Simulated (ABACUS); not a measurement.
## Band-structure run of BP

- system: BP (F-43m, 2 atoms in the cell)
- method: Kohn-Sham DFT of a periodic cell, PBE, PseudoDojo NC SR 0.5 PBE standard, no spin polarisation (ABACUS 3.10.1)

The structure derives from an entry of the Crystallography Open Database. It belongs to a series of runs on one base structure; here: bands on the converged density.

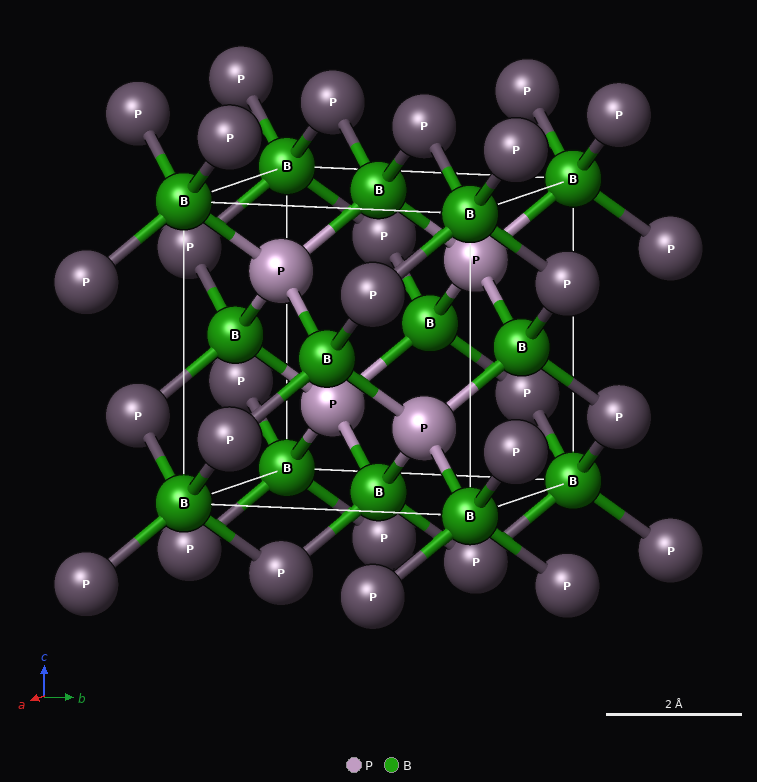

*The input geometry (ball-and-stick view of the cell 4 times as large as that of the calculation, set on its symmetry axes, seen slightly off an axis; neighbours outside the cell are drawn fainter).*

Near neighbours in the crystal (not all of them lie inside the picture): P has 4 B at 1.97 Å; B has 4 P at 1.97 Å.

Input file:
```
INPUT_PARAMETERS
suffix              BP
calculation         nscf
basis_type          lcao
pseudo_dir          ./
orbital_dir         ./
symmetry            -1
dft_functional      pbe
ecutwfc             100.0
pseudo_rcut         10
nspin               1
nbands              14
ks_solver           genelpa
smearing_method     fd
smearing_sigma      0.00367493
scf_thr             1e-07
scf_nmax            100
mixing_type         broyden
mixing_beta         0.7
init_chg            file
out_band            1
```

File STRU:
```
ATOMIC_SPECIES
P 30.9738 P.upf
B 10.8100 B.upf

NUMERICAL_ORBITAL
P_confined-atom_7au_2s2p1d.orb
B_confined-atom_7au_2s2p1d.orb

LATTICE_CONSTANT
1.8897261246

LATTICE_VECTORS
0.0000000000 2.2690000000 2.2690000000
2.2690000000 0.0000000000 2.2690000000
2.2690000000 2.2690000000 0.0000000000

ATOMIC_POSITIONS
Direct

P
0.0
1
0.7500000000 0.7500000000 0.7500000000 1 1 1

B
0.0
1
0.0000000000 0.0000000000 0.0000000000 1 1 1
```

File KPT:
```
K_POINTS
12
Line
0.00000000 0.00000000 0.00000000 10 // G
0.50000000 0.00000000 0.50000000 10 // X
0.50000000 0.25000000 0.75000000 10 // W
0.37500000 0.37500000 0.75000000 10 // K
0.00000000 0.00000000 0.00000000 10 // G
0.50000000 0.50000000 0.50000000 10 // L
0.62500000 0.25000000 0.62500000 10 // U
0.50000000 0.25000000 0.75000000 10 // W
0.50000000 0.50000000 0.50000000 10 // L
0.37500000 0.37500000 0.75000000 1 // K
0.62500000 0.25000000 0.62500000 10 // U
0.50000000 0.00000000 0.50000000 1 // X
```

Machine: 4 threads of AMD EPYC (Zen 4), 16 GiB of memory available, shared host.

Command:
```bash
OMP_NUM_THREADS=1 mpirun -np 4 abacus > log
```

Log:
```
ABACUS v3.10.1

               Atomic-orbital Based Ab-initio Computation at UStc

 ------------------------------------------------------------------------------------

 READING GENERAL INFORMATION
                           global_out_dir = OUT.BP/
                           global_in_card = INPUT
                               pseudo_dir = ./
                              orbital_dir = ./
                                    DSIZE = 4
                                    GSIZE = 1

 READING UNITCELL INFORMATION
                                    ntype = 2
                  lattice constant (Bohr) = 1.88973
              lattice constant (Angstrom) = 1

 READING ATOM TYPE 1
                               atom label = P
                      L=0, number of zeta = 2
                      L=1, number of zeta = 2
                      L=2, number of zeta = 1
             number of atom for this type = 1

 READING ATOM TYPE 2
                               atom label = B
                      L=0, number of zeta = 2
                      L=1, number of zeta = 2
                      L=2, number of zeta = 1
             number of atom for this type = 1

                        TOTAL ATOM NUMBER = 2
DIRECT COORDINATES
    atom                   x                   y                   z     mag                  vx                  vy                  vz
taud_P1            0.7500000000        0.7500000000        0.7500000000  0.0000        0.0000000000        0.0000000000        0.0000000000
taud_B1            0.0000000000        0.0000000000        0.0000000000  0.0000        0.0000000000        0.0000000000        0.0000000000

                          Volume (Bohr^3) = 157.663
                             Volume (A^3) = 23.3632

 Lattice vectors: (Cartesian coordinate: in unit of a_0)
                   +0              +2.269              +2.269
               +2.269                  +0              +2.269
               +2.269              +2.269                  +0
 Reciprocal vectors: (Cartesian coordinate: in unit of 2 pi/a_0)
            -0.220361           +0.220361           +0.220361
            +0.220361           -0.220361           +0.220361
            +0.220361           +0.220361           -0.220361
 The esolver type has been set to : ksdft_lcao

                PAO radial cut off (Bohr) = 10

 Read in pseudopotential file is P.upf
                     pseudopotential type = NC
          exchange-correlation functional = PBE
                 nonlocal core correction = 1
                        valence electrons = 5
                                     lmax = 2
                           number of zeta = 2
                     number of projectors = 6
                           L of projector = 0
                           L of projector = 0
                           L of projector = 1
                           L of projector = 1
                           L of projector = 2
                           L of projector = 2
                PAO radial cut off (Bohr) = 10

 Read in pseudopotential file is B.upf
                     pseudopotential type = NC
          exchange-correlation functional = PBE
                 nonlocal core correction = 1
                        valence electrons = 3
                                     lmax = 1
                           number of zeta = 2
                     number of projectors = 4
                           L of projector = 0
                           L of projector = 0
                           L of projector = 1
                           L of projector = 1
     initial pseudo atomic orbital number = 8

 SETUP THE ELECTRONS NUMBER
             electron number of element P = 5
       total electron number of element P = 5
             electron number of element B = 3
       total electron number of element B = 3
            AUTOSET number of electrons:  = 8
                           occupied bands = 4
                                   NLOCAL = 26
                                   NBANDS = 14
                                   NBANDS = 14
                                   NLOCAL = 26

 SETUP THE PLANE WAVE BASIS
 energy cutoff for charge/potential (unit:Ry) = 400
            fft grid for charge/potential = [ 40, 40, 40 ]
                        fft grid division = [ 5, 5, 5 ]
        big fft grid for charge/potential = [ 8, 8, 8 ]
                                     nbxx = 128
                                     nrxx = 16000

 SETUP PLANE WAVES FOR CHARGE/POTENTIAL
                    number of plane waves = 21331
                         number of sticks = 1027

 PARALLEL PW FOR CHARGE/POTENTIAL
     PROC   COLUMNS(POT)             PW
        1            257           5333
        2            256           5333
        3            257           5333
        4            257           5332
 --------------- sum -------------------
        4           1027          21331
                            number of |g| = 250
                                  max |g| = 36.128
                                  min |g| = 0.145677

----------- Double Check Mixing Parameters Begin ------------
mixing_type: broyden
mixing_beta: 0.7
mixing_gg0: 1
mixing_gg0_min: 0.1
mixing_ndim: 8
----------- Double Check Mixing Parameters End ------------

 SETUP K-POINTS
                                    nspin = 1
                                   nkstot = 102
K-POINTS DIRECT COORDINATES
 KPOINTS    DIRECT_X    DIRECT_Y    DIRECT_Z  WEIGHT
       1  0.00000000  0.00000000  0.00000000  1.0000
       2  0.05000000  0.00000000  0.05000000  1.0000
       3  0.10000000  0.00000000  0.10000000  1.0000
       4  0.15000000  0.00000000  0.15000000  1.0000
       5  0.20000000  0.00000000  0.20000000  1.0000
       6  0.25000000  0.00000000  0.25000000  1.0000
       7  0.30000000  0.00000000  0.30000000  1.0000
       8  0.35000000  0.00000000  0.35000000  1.0000
       9  0.40000000  0.00000000  0.40000000  1.0000
      10  0.45000000  0.00000000  0.45000000  1.0000
      11  0.50000000  0.00000000  0.50000000  1.0000
      12  0.50000000  0.02500000  0.52500000  1.0000
      13  0.50000000  0.05000000  0.55000000  1.0000
      14  0.50000000  0.07500000  0.57500000  1.0000
      15  0.50000000  0.10000000  0.60000000  1.0000
      16  0.50000000  0.12500000  0.62500000  1.0000
      17  0.50000000  0.15000000  0.65000000  1.0000
      18  0.50000000  0.17500000  0.67500000  1.0000
      19  0.50000000  0.20000000  0.70000000  1.0000
      20  0.50000000  0.22500000  0.72500000  1.0000
      21  0.50000000  0.25000000  0.75000000  1.0000
      22  0.48750000  0.26250000  0.75000000  1.0000
      23  0.47500000  0.27500000  0.75000000  1.0000
      24  0.46250000  0.28750000  0.75000000  1.0000
      25  0.45000000  0.30000000  0.75000000  1.0000
      26  0.43750000  0.31250000  0.75000000  1.0000
      27  0.42500000  0.32500000  0.75000000  1.0000
      28  0.41250000  0.33750000  0.75000000  1.0000
      29  0.40000000  0.35000000  0.75000000  1.0000
      30  0.38750000  0.36250000  0.75000000  1.0000
[... 72 further k points ...]

           k-point number in this process = 102
       minimum distributed K point number = 102

[... K-POINTS CARTESIAN COORDINATES: 102 rows ...]

[... K-POINTS DIRECT COORDINATES: 102 rows ...]

 SETUP PLANE WAVES FOR WAVE FUNCTIONS
     energy cutoff for wavefunc (unit:Ry) = 100
              fft grid for wave functions = [ 40, 40, 40 ]
                    number of plane waves = 3383
                         number of sticks = 301

 PARALLEL PW FOR WAVE FUNCTIONS
     PROC   COLUMNS(POT)             PW
        1             75            846
        2             75            846
        3             75            846
        4             76            845
 --------------- sum -------------------
        4            301           3383

 SET NONLOCAL PSEUDOPOTENTIAL PROJECTORS
 SET NONLOCAL PSEUDOPOTENTIAL PROJECTORS
 max number of nonlocal projetors among all species is 6

 -------------------------------------------
 NONSELF-CONSISTENT
 -------------------------------------------

 SETUP SEARCHING RADIUS FOR PROGRAM TO SEARCH ADJACENT ATOMS
                  longest orb rcut (Bohr) = 7
   longest nonlocal projector rcut (Bohr) = 1.74
                     search radius (Bohr) = 17.5
              searching radius is (Bohr)) = 17.5
         searching radius unit is (Bohr)) = 1.89
                         PeriodicBoundary = 1
                        Radius(unit:lat0) = 9.25
                                   glayer = [ 5, 5, 5 ]
                             glayer_minus = [ 4, 4, 4 ]

Find the coordinate range of the input atom(unit:lat0).
                                  min_tau = [ -18.2, -18.2, -18.2 ]
                                  max_tau = [ 21.6, 21.6, 21.6 ]
                                BoxNumber = [ 9, 9, 9 ]

 SETUP EXTENDED REAL SPACE GRID FOR GRID INTEGRATION
                          real space grid = [ 40, 40, 40 ]
                 big cell numbers in grid = [ 8, 8, 8 ]
             meshcell numbers in big cell = [ 5, 5, 5 ]
                        extended fft grid = [ 12, 12, 12 ]
                dimension of extened grid = [ 33, 33, 33 ]
                            UnitCellTotal = 125
              Atom number in sub-FFT-grid = 2
    Local orbitals number in sub-FFT-grid = 26
                                ParaV.nnr = 13729
                                 init_chg = file
 try to read charge from file
 Read in the charge density: OUT.BP//BP-CHARGE-DENSITY.restart

 LCAO ALGORITHM --------------- ION=   1  ELEC=   1--------------------------------
[... levels at 102 k points of this process ...]

 Density error is 0.00000000000
----------------------------------------------------------
     Energy           Rydberg                 eV
----------------------------------------------------------
 E_KohnSham     -19.8032183691       -269.4366085582
 E_KS(sigma->0) -19.8032183612       -269.4366084502
 E_Harris       -19.8032183691       -269.4366085582
 E_band         1.5746758265         21.4245637438
 E_one_elec     6.5858098515         89.6045399255
 E_Hartree      1.2245914418         16.6614213301
 E_xc           -6.6303801046        -90.2109493287
 E_Ewald        -20.9832395419       -285.4916202690
 E_entropy(-TS) -0.0000000159        -0.0000002160
 E_descf        0.0000000000         0.0000000000
 E_exx          0.0000000000         0.0000000000
 E_Fermi        0.7265040690         9.8845949589
----------------------------------------------------------

 charge density convergence is achieved
 final etot is -269.43660856 eV
 EFERMI = 9.8845949589 eV

 STATE ENERGY(eV) AND OCCUPATIONS    NSPIN == 1
 1/102 kpoint (Cartesian) = 0.0000 0.0000 0.0000 (671 pws)
       1       -6.15731      0.0196078
       2        9.19703      0.0196078
       3        9.19703      0.0196078
       4        9.19703      0.0196078
       5        12.6376    2.40012e-26
       6        12.6376    2.40012e-26
       7        12.6376    2.40012e-26
       8        17.0509    1.11407e-64
       9        21.3602        0.00000
      10        21.3602        0.00000
      11        21.9523        0.00000
      12        26.1018        0.00000
      13        26.1018        0.00000
      14        26.1018        0.00000

 2/102 kpoint (Cartesian) = 0.0000 0.022036 0.0000 (673 pws)
       1       -6.10319      0.0196078
       2        8.94013      0.0196078
       3        8.94013      0.0196078
       4        8.99427      0.0196078
       5        12.5199    2.52480e-25
       6        12.9631    3.57225e-29
       7        12.9631    3.57225e-29
       8        17.1984    5.83338e-66
       9        20.8417        0.00000
      10        21.4242        0.00000
      11        22.1444        0.00000
      12        26.2674        0.00000
      13        26.2674        0.00000
      14        26.7319        0.00000

 3/102 kpoint (Cartesian) = 0.0000 0.044072 0.0000 (673 pws)
       1       -5.93901      0.0196078
       2        8.36091      0.0196078
       3        8.36091      0.0196078
       4        8.43287      0.0196078
       5        12.2228    9.62365e-23
       6        13.7454    5.72913e-36
       7        13.7454    5.72913e-36
       8        17.3922    1.20863e-67
       9        19.9697        0.00000
      10        21.6150        0.00000
      11        22.6893        0.00000
      12        26.7305        0.00000
      13        26.7305        0.00000
      14        28.1998        0.00000

 4/102 kpoint (Cartesian) = 0.0000 0.066108 0.0000 (670 pws)
       1       -5.66013      0.0196078
       2        7.61339      0.0196078
       3        7.69701      0.0196078
       4        7.69701      0.0196078
       5        11.8435    1.89416e-19
       6        14.7403    1.30786e-44
       7        14.7403    1.30786e-44
       8        16.8905    2.75335e-63
       9        19.8796    2.99789e-89
      10        21.9297        0.00000
      11        23.4953        0.00000
      12        27.4229        0.00000
      13        27.4229        0.00000
      14        29.9235        0.00000

 5/102 kpoint (Cartesian) = 0.0000 0.088145 0.0000 (665 pws)
       1       -5.26250      0.0196078
       2        6.62786      0.0196078
       3        7.05570      0.0196078
       4        7.05570      0.0196078
       5        11.4530    4.66763e-16
       6        15.7092    5.01706e-53
       7        15.8320    4.30035e-54
       8        15.8320    4.30035e-54
       9        20.6229        0.00000
      10        22.3628        0.00000
      11        24.4501        0.00000
      12        28.2664        0.00000
      13        28.2664        0.00000
      14        31.1972        0.00000

 6/102 kpoint (Cartesian) = 0.0000 0.11018 0.0000 (669 pws)
       1       -4.74765      0.0196078
       2        5.54176      0.0196078
       3        6.48115      0.0196078
       4        6.48115      0.0196078
       5        11.0972    5.74769e-13
       6        14.4336    6.02352e-42
       7        16.9659    6.09222e-64
       8        16.9659    6.09222e-64
       9        21.6131        0.00000
      10        22.9053        0.00000
      11        25.4664        0.00000
      12        29.1164        0.00000
      13        29.1164        0.00000
      14        32.0937        0.00000

[... levels at 96 further k points ...]

 --------------------------------------------
 !FINAL_ETOT_IS -269.4366085581786 eV
 --------------------------------------------

 Output bands in file: OUT.BP/BANDS_1.dat
```

Standard output:
```
ABACUS v3.10.1

               Atomic-orbital Based Ab-initio Computation at UStc

 UNIFORM GRID DIM        : 40 * 40 * 40
 UNIFORM GRID DIM(BIG)   : 8 * 8 * 8
 ---------------------------------------------------------
 ---------------------------------------------------------
 SPIN    KPOINTS         PROCESSORS  THREADS     NBASE
 1       102             4           4           26
 ---------------------------------------------------------
 Use Systematically Improvable Atomic bases
 ---------------------------------------------------------
 ELEMENT ORBITALS        NBASE       NATOM       XC
 P       2s2p1d-7au      13          1
 B       2s2p1d-7au      13          1
 ---------------------------------------------------------
 Initial plane wave basis and FFT box
 ---------------------------------------------------------
 -------------------------------------------
 NONSELF-CONSISTENT :
 -------------------------------------------
 START CHARGE      : file
 ITER       ETOT/eV          EDIFF/eV         DRHO     TIME/s
 GE1     -2.69436609e+02   0.00000000e+00   0.0000e+00   0.25
```

Results in brief:

```tsv
quantity	value
outcome	converged
space group (tolerance 0.01 Å)	F-43m (216)
electrons treated	8
Fermi energy of the self-consistent step	9.844 eV
gap on the band path	1.32 eV
wall time	0.75 s (CPU time 2.4 s)
peak memory	0.36 GiB
```

Remarks:

Points of doubt noted for this run: home made orbitals.
